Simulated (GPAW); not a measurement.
# BaF2 (Fm-3m): refractive index against wavelength

The refractive index of BaF2 (Fm-3m) below the direct gap (6.49 eV on the mesh) is read from one computed spectrum, n = √(Re ε).

The structure is cubic, space group Fm-3m (No. 225). Conventional cell: a = 6.200 Å, b = 6.200 Å, c = 6.200 Å, α = 90.00°, β = 90.00°, γ = 90.00°. Ba on site a is surrounded by 8 F at 2.68 Å. Around F on site c lie 4 Ba at 2.68 Å.

Method: GPAW 26.7.0, LDA, RPA, k-mesh 8×8×8, local fields up to 50 eV, Lorentzian half width 0.15 eV.

Launch of the response step: `OMP_NUM_THREADS=1 python df.py`. The run took 1.8 min, its band step included, on 1 thread of Arm Neoverse V1 (shared host).

| wavelength (nm) | photon energy E (eV) | n |
| --- | --- | --- |
| 633 | 1.959 | 1.5339 |
| 532 | 2.331 | 1.5392 |
| 450 | 2.755 | ? |
| 405 | 3.061 | 1.5529 |
| 365 | 3.397 | 1.5610 |
| 308 | 4.025 | 1.5799 |
| 266 | 4.661 | 1.6055 |

In the single-oscillator model n² − 1 = E₀E_d/(E₀² − E²), so 1/(n² − 1) = E₀/E_d − E²/(E₀E_d) is linear in E².

Working, on the rows shown:

| x = E² (eV²) | y = 1/(n² − 1) |
| --- | --- |
| 3.83641 | 0.739181 |
| 5.43137 | 0.730387 |
| 9.37179 | 0.708467 |
| 11.5384 | 0.696029 |
| 16.2043 | 0.668412 |
| 21.7255 | 0.633862 |

Means: x̄ = 11.351, ȳ = 0.69606. Σ(x − x̄)(y − ȳ) = -1.331, Σ(x − x̄)² = 226.6. Slope = -1.331 / 226.6 = -0.005874; intercept = ȳ − slope · x̄ = 0.76273. Turned back into n, the line misses the rows shown by at most 0.00097.

Problem. Predict the last column of the withheld row from the fit.

Solution. At x = 7.5912 the line gives y = 0.71814, that is 1.5468. The run gave 1.5466, so the interpolation is off by 0.00016, 0.2 % of the range in the table.

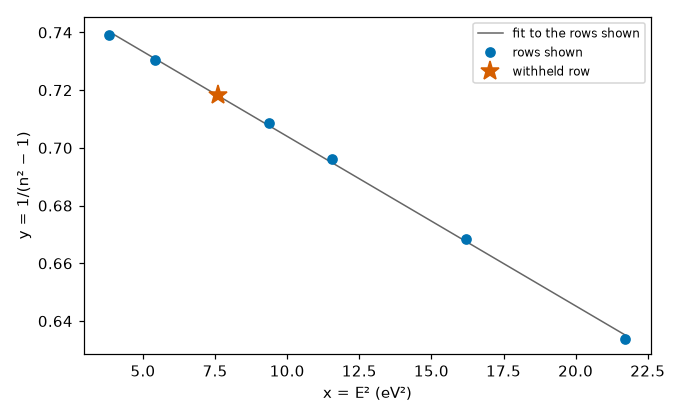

Refitted with all rows, the slope is -0.005877 and the intercept 0.76281. These give E₀ = √(intercept/−slope) = 11.39 eV and E_d = E₀/intercept = 14.9 eV; E₀ is 1.8 times the direct gap. The electronic limit at long wavelengths, without lattice vibrations, is n = √(1 + 1/intercept) = 1.520. Excitons are left out; LDA gaps are as a rule too small. The values come from a sum over the points of one k-mesh and carry its error, which grows as the direct gap shrinks. This version of GPAW has incomplete matrix elements in the optical limit, which can lower ε − 1 by up to a tenth where first-row anions or d states rule. Spin-orbit coupling is left out.
